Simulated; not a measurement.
# La_Li (0) in a 64-atom cell of LiLaO2 (P2_1/c), part 2 of 2

Aim: the structure, spin and electronic states of La_Li in LiLaO2 (P2_1/c) with charge 0. The model is a cell of 64 host atoms with 1 Li taken out and 1 La put in.

Plane-wave PAW DFT, PBEsol and r2SCAN; relaxation and single points of a defect supercell.

So far: The structure; Relaxation, PBEsol.

### 3. Levels and charges at this geometry

Level of this step: plane-wave PAW DFT, PBEsol; single point of a neutral defect supercell on the structure relaxed with PBEsol.

The relaxed structure is kept and the sampling changed to a 2×2×2 shifted mesh. This run also reports how far each state near the gap is spread.

The sampling is now a 2×2×2 shifted mesh.

q0.point/input.yaml reads:

```yaml
crystal:
  checkpoint: "../q0.relax.run"
  host: checkpoint
basis:
  ecutwfc: 420
  xc_grid: 2
hamiltonian:
  xc: pbesol
kpoints:
  mp_grid: { grid: [2, 2, 2], shift: [0.5, 0.5, 0.5] }
scf:
  occupations: { method: fermi_dirac, width: 0.01 }
  max_iter: 100
output:
  forces: true
  eigenvalues: true
  charged_corrections:
    epsilon: [4.5, 4.58, 4.51]
    static_epsilon: [[20.94, 0.0, 1.74], [0.0, 19.87, 0.0], [1.74, 0.0, 23.55]]
    defect_position: [0.664295, 0.67611, 0.652774]
  eigenstates: { localisation: true }
  populations: true
  band_densities: [{ bands: [v1, v1] }, { bands: [c1, c1] }]
  write_density: true
  write_potential: true
  volumetric_format: npy
  elf: true
checkpoint:
  read: "../q0.relax.run"
  write: "../q0.point.run"
  compress: false
  write_wavefunctions: false
  write_every: 100000
```

Launch:

```sh
$ dft run input.yaml --threads 4 --pin off --max-ram 7536MiB --backend cpu --events-out ev --progress --plain --runs-dir out
```

Numbers of over 12 decimals in the logs are rounded to 6 here.

Log:

```text
[...]
crystal.checkpoint: the structure is that of <dir>, a `relax` run, at its step 28: its result, under pbesol at a charge of 0 e; 64 atoms read, 0 with a starting moment; crystal.structure_sha256 for this input is
La: projections on atomic orbitals take those of the free atom [Kr 4d10] 4f0 5s2 5p6 5d1 6s2, of charge +0.00 (hamiltonian.pseudopotentials.projection_atoms); the dataset's partial waves leave at most 1.9e-5 of an orbital's norm unspanned inside its sphere
[...]
Crystal: 64 atoms, lattice volume = 819.245 Å³
Basis set: ecut = 420 eV, 16015 PW (Γ), exchange–correlation on 150×128×150 points (8 copies of the dense FFT grid, shifted against one another)
Bands: 276, of which v1, the nominal top of the filled ones, is band 212 counted from 1 (211 counted from 0)
Symmetry: 1 space group operations
[...]
k-points: 4 of 8 (time reversal used)
[...]
Stability of the state it starts from, as read at its close in the unpolarized treatment: not read negative (Ritz values of 1 − χ₀K, real part plus size of imaginary part, from 1.1 to 1.6, by its mixing steps under no symmetry)
[...]
iter 1 solved again at ethr=8.40e-7 eV; its pass at ethr=3.10e-3 eV (dr2=3.56e-3 eV) is discarded
[...]
SCF iter   7: F=-125832.125033 eV  HF=-125832.125033 eV  |F-HF|=6.14e-9  |Δ(HF+E_count)|=   7.75e-8  Δρ=2.12e-6  dr2=4.23e-8  ethr=2.36e-11  ⟨swp⟩=17.8  Hψ=9320  notcnv=0
SCF 1 converged in 7 iterations: F = -125832.125033 eV  dr2 = 4.23e-8
[...]
SCF converged after 7 iterations
Free energy (F): -125832.125033 eV
[...]
Internal energy: -125832.125033 eV  (E = F + TS)
E sigma→0 (E₀):  -125832.125033 eV
Entropy (-TS):   -0.000000 eV (-0.000 meV/atom)
Fermi energy:    12.573756 eV
[...]
--- Forces (eV/Å), atoms counted from 1 ---
  atom   1  Li     0.00123416    -0.01012706    -0.00078225
  atom   2  Li    -0.00073794     0.00584351    -0.00466713
  [... 3 atoms left out ...]
  atom   6  Li    -0.00520019     0.00563709     0.01124841
  [... 5 atoms left out ...]
  atom  12  La    -0.00219602     0.00741457    -0.02169410
  [... 14 atoms left out ...]
  atom  27  La     0.03002768     0.01219054     0.02098388
  atom  28  La    -0.02074548    -0.01764036     0.03064644
  [... 3 atoms left out ...]
  atom  32  La    -0.00159093     0.01043383    -0.02870625
  [... 7 atoms left out ...]
  atom  40  O     -0.03102924    -0.01433913     0.02650410
  [... 3 atoms left out ...]
  atom  44  O      0.01433610    -0.01595106    -0.03117326
  [... 7 atoms left out ...]
  atom  52  O      0.00012398     0.01997735    -0.00915576
  [... 3 atoms left out ...]
  atom  56  O     -0.01547855    -0.01495507    -0.00866167
  atom  57  O     -0.00295431    -0.01243789     0.01622699
  [... 7 atoms left out ...]
  max |Σ_I F_I| component: 2.04e-5 eV/Å
--- Band table (eV) ---
[...]
[... further k-points left out ...]
--- Löwdin populations: 64 sites ---
  site symbol       q [e]
     0     Li      2.2612
     1     Li      2.2570
  [... 3 atoms left out ...]
     5     Li      2.2652
  [... 5 atoms left out ...]
    11     La     10.6075
  [... 14 atoms left out ...]
    26     La     10.2928
    27     La     10.2745
  [... 3 atoms left out ...]
    31     La     10.2375
  [... 7 atoms left out ...]
    39      O      6.5260
  [... 3 atoms left out ...]
    43      O      6.6118
  [... 7 atoms left out ...]
    51      O      6.5638
  [... 3 atoms left out ...]
    55      O      6.6905
    56      O      6.6699
  [... 7 atoms left out ...]
  spilling = 0.004259 (of n_electrons = 424.000000)
--- Band densities, each state counted as filled ---
  window                                       electrons  max residual (eV)  cut levels
  bands: [v1, v1]                               2.000000             1.9e-9           0
  bands: [c1, c1]                               2.000000             9.9e-5           0
```

The job ended after 93 s (4 threads of Arm Neoverse V1, shared host; peak memory 4.3 GiB).

In the SCF lines HF is the Harris–Foulkes energy and dr2 the Hartree energy of the density residual, in eV; the loop may stop once dr2 is under the threshold and the program's other checks hold. Hψ counts applications of the Hamiltonian.

Under PBEsol at a 2×2×2 shifted mesh the largest force component on this structure is 0.05 eV/Å.

From eigenstates.tsv, first k-point; energies on the run's zero. The participation number counts the atoms that a state is spread over, of 64; bands count from 0.

| spin | band | energy (eV) | occupation | participation | largest share on | share |
| --- | --- | --- | --- | --- | --- | --- |
| both | 206 | 8.857 | 2.00 | 28.3 | O60 | 0.09 |
| both | 207 | 8.883 | 2.00 | 20.7 | O64 | 0.14 |
| both | 208 | 8.928 | 2.00 | 31.8 | O51 | 0.07 |
| both | 209 | 8.983 | 2.00 | 29.4 | O47 | 0.07 |
| both | 210 | 9.052 | 2.00 | 24.8 | O64 | 0.10 |
| both | 211 | 12.396 | 2.00 | 12.4 | La12 | 0.22 |
| both | 212 | 12.824 | 0.00 | 16.3 | La12 | 0.17 |
| both | 213 | 12.978 | 0.00 | 21.8 | La12 | 0.14 |
| both | 214 | 13.112 | 0.00 | 39.2 | La12 | 0.07 |
| both | 215 | 13.173 | 0.00 | 38.5 | La28 | 0.07 |
| both | 216 | 13.273 | 0.00 | 32.6 | La18 | 0.07 |

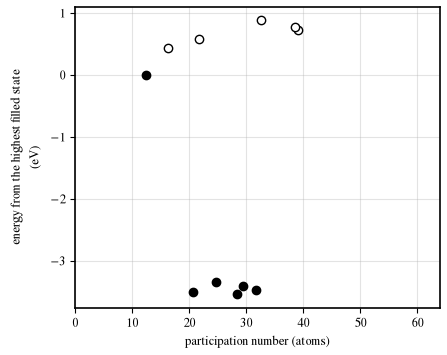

States next to the filling edge at the first k-point: energy against spread. Filled marks are occupied, open marks empty.

Under PBEsol at the first k-point of a 2×2×2 shifted mesh, the highest filled state is spread over 12 of 64 atoms, and the lowest empty one, 0.43 eV above it, is spread over 16 of 64 atoms.

Valence electrons by atom (Löwdin), nearest atoms first, with the excess over far atoms of the same element, which can also hold differences between inequivalent host sites (the log counts sites from 0):

| atom | distance from the centre (Å) | electrons | excess |
| --- | --- | --- | --- |
| La12 | 0.58 | 10.607 | 0.345 |
| O44 | 2.06 | 6.612 | -0.068 |
| O56 | 2.12 | 6.690 | 0.010 |
| O40 | 2.25 | 6.526 | -0.154 |
| O52 | 2.33 | 6.564 | -0.116 |
| Li6 | 2.84 | 2.265 | 0.009 |
| La32 | 2.87 | 10.237 | -0.025 |
| O57 | 2.92 | 6.670 | -0.010 |

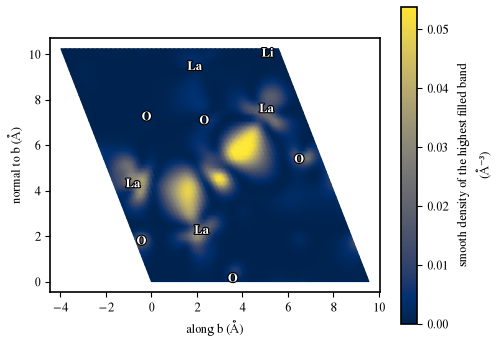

Smooth density of the highest filled band in the bc plane at fractional x = 0.664, through the centre, with atoms of Li and La and O within 0.45 Å of it.

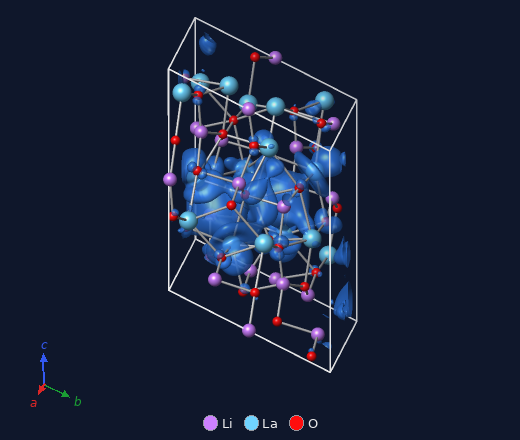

Surface of smooth density of the highest filled band = 0.0056 Å⁻³, which holds about 70 % of the integral of its size.

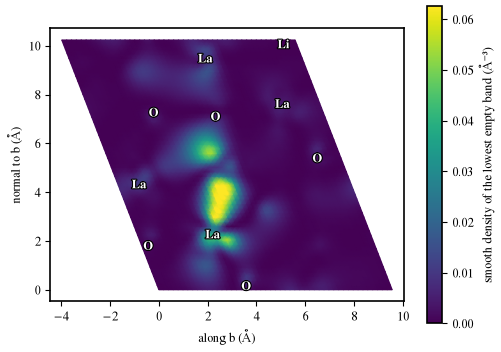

Smooth density of the lowest empty band in the bc plane at fractional x = 0.664, through the centre, with atoms of Li and La and O within 0.45 Å of it.

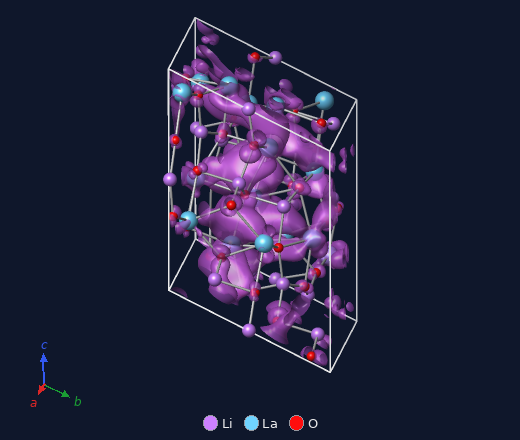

Surface of smooth density of the lowest empty band = 0.0038 Å⁻³, which holds about 70 % of the integral of its size.

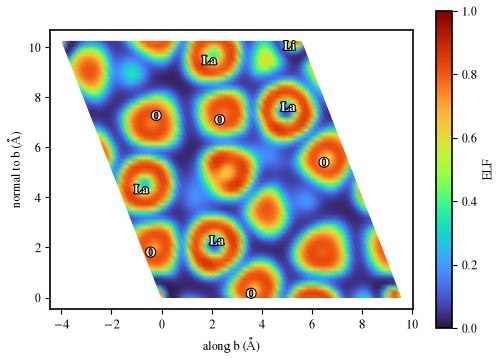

ELF in the bc plane at fractional x = 0.664, through the centre, with atoms of Li and La and O within 0.45 Å of it. It is the smooth field of the valence electrons, not physical close to the nuclei.

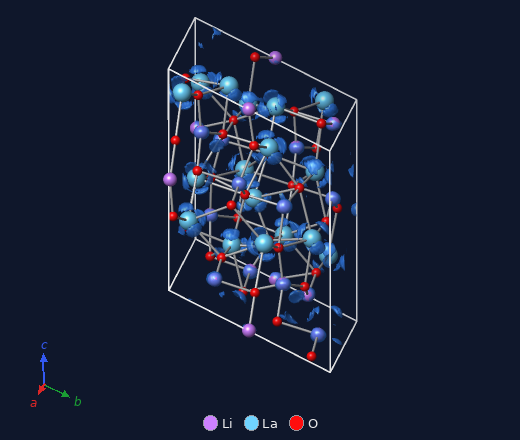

Surface of ELF = 0.85.

### 4. Levels and charges at this geometry, r2SCAN

r2SCAN on the same structure is run to see how far the result rests on the functional, though not on the errors that semilocal functionals share; the sampling changes too, to one point at (¼, ¼, ¼), so differences hold both changes. This run also reports how far each state near the gap is spread.

The sampling is now one point at (¼, ¼, ¼).

q0.r2scan/input.yaml, as its differences from q0.point/input.yaml of step 3:

```diff
@@ -4,8 +4,8 @@
 basis:
-  ecutwfc: 420
+  ecutwfc: 500
   xc_grid: 2
 hamiltonian:
-  xc: pbesol
+  xc: r2scan
 kpoints:
-  mp_grid: { grid: [2, 2, 2], shift: [0.5, 0.5, 0.5] }
+  mp_grid: { grid: [1, 1, 1], shift: [0.25, 0.25, 0.25] }
 scf:
@@ -28,4 +28,3 @@
 checkpoint:
-  read: "../q0.relax.run"
-  write: "../q0.point.run"
+  write: "../q0.r2scan.run"
   compress: false
```

Log:

```text
[...]
Crystal: 64 atoms, lattice volume = 819.245 Å³
Basis set: ecut = 500 eV, 20857 PW (Γ), exchange–correlation on 162×144×162 points (8 copies of the dense FFT grid, shifted against one another)
Bands: 276, of which v1, the nominal top of the filled ones, is band 212 counted from 1 (211 counted from 0)
Symmetry: 1 space group operations
[...]
k-points: 1
[...]
SCF iter   1: F=—  HF=-127876.782267 eV  |F-HF|=—  |Δ(HF+E_count)|=         —  Δρ=1.39e-2  dr2=3.03e0  dr2_τ=2.07e0  ethr=1.77e-3  ⟨swp⟩=6.0  Hψ=1072  notcnv=0  defer=52
[...]
SCF iter  10: F=-127878.690333 eV  HF=-127878.690333 eV  |F-HF|=1.15e-8  |Δ(HF+E_count)|=   1.45e-8  Δρ=1.71e-6  dr2=2.81e-8  dr2_τ=1.86e-9  ethr=2.36e-11  ⟨swp⟩=23.0  Hψ=3208  notcnv=0
SCF 1 converged in 10 iterations: F = -127878.690333 eV  dr2 = 2.81e-8
[...]
SCF converged after 10 iterations
[...]
atom  56  O     -0.10840236     0.27020092     0.20757717
  atom  57  O      0.03515533    -0.00293084    -0.10470460
[...]
max |Σ_I F_I| component: 3.86e-3 eV/Å
--- Band table (eV) ---
[...]
--- Löwdin populations: 64 sites ---
  site symbol       q [e]
     0     Li      2.2488
     1     Li      2.2456
[...]
5     Li      2.2530
[...]
11     La     10.5461
[...]
26     La     10.1852
    27     La     10.1749
[...]
31     La     10.1202
[...]
39      O      6.5986
  [... 3 atoms left out ...]
    43      O      6.6835
  [... 7 atoms left out ...]
    51      O      6.6307
  [... 3 atoms left out ...]
    55      O      6.7589
    56      O      6.7376
  [... 7 atoms left out ...]
  spilling = 0.004129 (of n_electrons = 424.000000)
--- Band densities, each state counted as filled ---
  window                                       electrons  max residual (eV)  cut levels
  bands: [v1, v1]                               2.000000             2.9e-9           0
  bands: [c1, c1]                               2.000000             1.0e-4           0
[key lines of the parts left out:]
Free energy (F): -127878.690333 eV
Fermi energy:    12.957855 eV
```

It took 43 s on 4 threads; peak memory 2.2 GiB.

Under r2SCAN at one point at (¼, ¼, ¼) the largest force component on this structure is 0.27 eV/Å, so it isn't at rest in these settings.

Under r2SCAN at one point at (¼, ¼, ¼), the highest filled state is spread over 11 of 64 atoms, and the lowest empty one, 0.60 eV above it, is spread over 17 of 64 atoms.

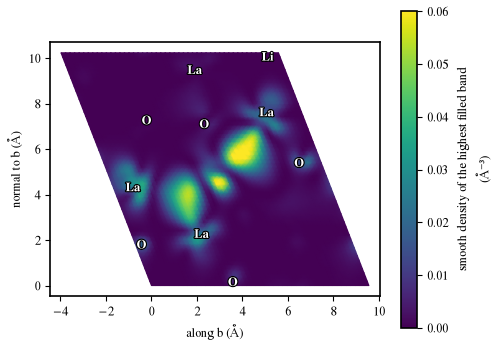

Smooth density of the highest filled band in the bc plane at fractional x = 0.664, through the centre, with atoms of Li and La and O within 0.45 Å of it.

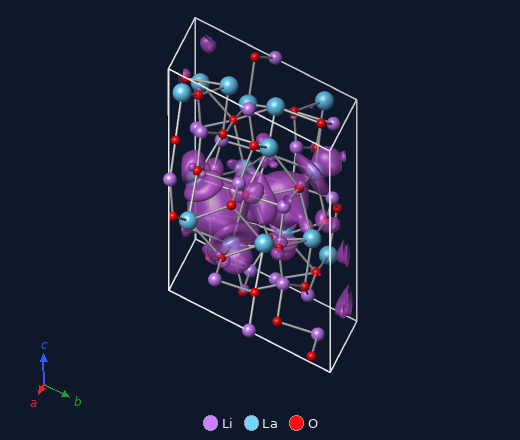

Surface of smooth density of the highest filled band = 0.007 Å⁻³, which holds about 70 % of the integral of its size.

### 5. What came out

```yaml
charge: 0
total_moment: none, the run has no spin polarisation
energy_gained_in_the_first_finished_relaxation_of_this_state_as_set_up: 4.63 eV, from the randomly displaced start
largest_displacement_from_the_ideal_sites_pbesol: 0.58 Å
neighbours_of_la12_pbesol: O 2.22, O 2.34, O 2.36, O 2.47, O 2.63, Li 2.77 Å
move_of_la12_off_its_site: 0.58 Å
highest_filled_state_at_the_first_k_point_pbesol_2x2x2_shifted_mesh: spread over 12 of 64 atoms
lowest_empty_state_at_the_first_k_point_pbesol_2x2x2_shifted_mesh: 0.43 eV above it, spread over 16 of 64 atoms
highest_filled_state_at_the_first_k_point_r2scan_one_point_at: spread over 11 of 64 atoms
lowest_empty_state_at_the_first_k_point_r2scan_one_point_at: 0.60 eV above it, spread over 17 of 64 atoms
```

What this shows: At charge 0 the cell relaxes by 4.63 eV from its start (a figure that depends in part on that start) in its first finished relaxation; after the last one (PBEsol) atoms stand up to 0.58 Å from the ideal sites; at the first k-point (PBEsol, 2×2×2 shifted mesh) the highest filled state is spread over 12 of 64 atoms and the lowest empty one lies 0.43 eV above it. The energy fell by 4.629 eV from the randomly displaced start; against the sites as typed, La12 ends farthest off, by 0.58 Å, once the mean shift is taken out. Keep in mind (PBEsol results): PBEsol makes the gap too small and tends to spread out bound carriers; spin–orbit coupling, which can matter with heavy atoms, is left out.

[Logs are printed without paths, hosts, clocks, repeated set-up lines and the standing remarks that a program may print on its own settings, such as how far it seeks lower states.]

[Hosts, paths, dates, database ids (printed as entryN), source tags and the programs' standing remarks are cut or masked in the printed files.]

[A defect's name tells the site on which it was built; relaxed atoms can leave that site.]

[For some hosts the program warned that the k-mesh of the response run may be too coarse for force constants and the static dielectric constant; such warnings are not shown here.]
